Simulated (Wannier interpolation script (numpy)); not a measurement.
# Hall conductivity of ferromagnetic Ni

Nickel (Ni) in the cubic space group Fm3̄m, a = 3.524 Å. The ferromagnetic state has a spin moment of 0.68 μB an atom. The sum runs over 154 × 154 × 154 k-points of a Wannier model, built from a PBE run with spin–orbit coupling in the unnamed code on 7 × 7 × 7 points, with Fermi occupations at 300 K. Moments lie along a body diagonal of the cube. Positive values count along the magnetisation (the majority spins point the other way).

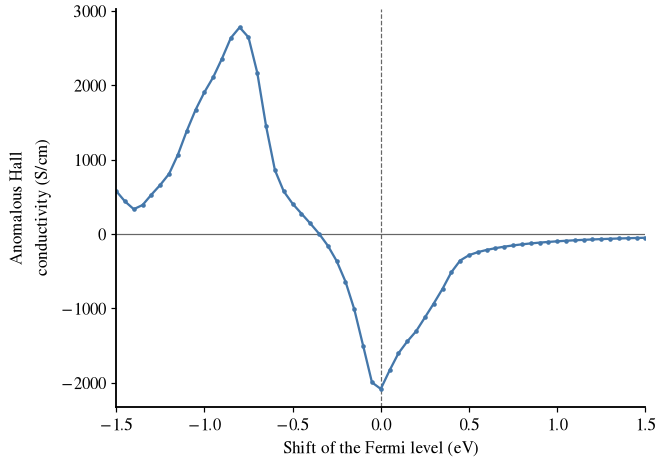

At the Fermi level the anomalous Hall conductivity is −2080 S/cm. Within 0.1 eV to either side it lies between −2080 and −1500 S/cm. The sign changes at about −0.35 eV. The curve lies farthest from zero at −0.80 eV, with 2780 S/cm. Quantum ESPRESSO, with its own potentials, gives −2110 S/cm for the same cell. Small kinks in the curve can come from the finite mesh. About −650 S/cm is measured for bulk nickel, as quoted by X. Wang and co-workers, arXiv:0708.0858 (2007), who compute −2203 S/cm with moments along a body diagonal. The value here has the measured sign and is 3.2 times the measured size. Part of the excess is put down to the functional, which splits nickel's spin bands too far. Moving along the axis means filling or emptying the same bands, so it only hints at what an alloy would do. Impurity scattering (skew scattering, side jump) isn't included.

The value at the Fermi level (S/cm) on finer and finer k meshes:

| mesh | at 0 K | at 300 K |
| --- | --- | --- |
| 49 × 49 × 49 | −2323 | −2121 |
| 105 × 105 × 105 | −2216 | −2041 |
| 154 × 154 × 154 | −2220 | −2083 |

Measured cost: 4.2 min on 4 threads of Arm Neoverse N1, shared host (Wannier interpolation script, sums over meshes up to 154×154×154, PBE, spin-orbit, Ni, 1 atom, k-mesh 7×7×7, cutoff 1070 eV). The earlier runs whose files it reads are not counted.
